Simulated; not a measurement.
## Run report: CH$_{4}$OSi$_{2}$, single-point calculation

System: CH$_{4}$OSi$_{2}$, SMILES O[Si]#C[SiH3].
Method: RKS B3LYP-D4/def2-TZVPP.

The geometry is a minimum found at another level. The geometry comes from this level: PBE0-D4/def2-TZVP.

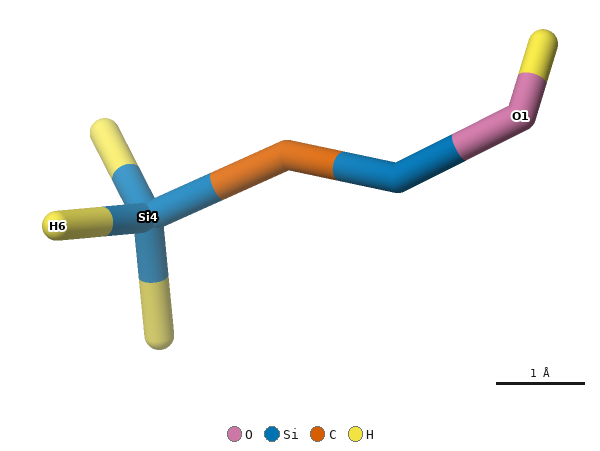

*The structure as given in the input (stick view, seen at a tilt; atoms are numbered from 1 in the order of the input).*

**Input file**
```yaml
crystal:
  periodic: [false, false, false]
  atoms:
    - {symbol: O, position_ang: [1.000914, 2.411435, -1.800516]}
    - {symbol: Si, position_ang: [0.879645, 1.253380, -0.664139]}
    - {symbol: C, position_ang: [-0.178879, 0.070246, -0.198833]}
    - {symbol: Si, position_ang: [-0.405715, -1.259261, 1.028836]}
    - {symbol: H, position_ang: [0.285242, 2.497978, -2.437034]}
    - {symbol: H, position_ang: [-0.478182, -0.779411, 2.435819]}
    - {symbol: H, position_ang: [0.622364, -2.333054, 0.956788]}
    - {symbol: H, position_ang: [-1.725388, -1.861313, 0.679079]}
basis:
  gaussian: {orbitals: def2-TZVPP}
hamiltonian: {xc: {name: B3LYP}, dispersion: d4}
```

Hardware: 2 threads of Arm Neoverse V2, 23 GiB of memory available, shared host.

Run as:
```bash
dft run in.yaml --threads 2 --pin off --events-out ev --progress --plain --max-ram 4352MiB
```

**Output**
```
Functional definition: B3LYP
  name "B3LYP"
  cite "Stephens, Devlin, Chabalowski & Frisch, J. Phys. Chem. 98, 11623 (1994) doi:10.1021/j100096a001"
  cite "Becke, Phys. Rev. A 38, 3098 (1988) doi:10.1103/PhysRevA.38.3098"
  cite "Lee, Yang & Parr, Phys. Rev. B 37, 785 (1988) doi:10.1103/PhysRevB.37.785"
  cite "Vosko, Wilk & Nusair, Can. J. Phys. 58, 1200 (1980) doi:10.1139/p80-159"
  parameter a0 = 0.2
  parameter ax = 0.72
  parameter ac = 0.81
  exchange = (1 - a0 - ax)*slater_x + ax*b88_x + a0*exact_x
  correlation = (1 - ac)*vwn_rpa_c + ac*lyp_c
1149 factors; their error is unknown
mean field evaluation 1: about -18885.6197 eV, gradient 9.0e1 eV
mean field evaluation 2: about -18820.2746 eV, gradient 1.5e2 eV
mean field evaluation 4: about -18900.8615 eV, gradient 3.9e1 eV
mean field evaluation 8: about -18904.6234 eV, gradient 1.1e-1 eV
mean field evaluation 16: about -18904.6470 eV, gradient 5.5e-4 eV
mean field -18904.64704718 eV, -694.7329649540 hartree, gradient 3.2e-5 eV, S^2 0.000000; 0 other end points of the search recorded, 0 dependent functions left out
reference -18904.64731304 eV, -694.7329747240 hartree; 23, 23 occupied and 179, 179 virtual orbitals, 1149 factors
Total energy: -18904.92998585 eV, -694.7433627581 hartree
```

**Key numbers**

| quantity | value |
| --- | --- |
| outcome | converged |
| total energy | −18904.9300 eV |
| mean-field energy | −18904.6473 eV |
| dispersion energy | −0.2827 eV |
| SCF solution under orbital rotations | stable |
| wall time | 2.9 s (CPU time 5.5 s) |
| peak memory | 0.32 GiB |
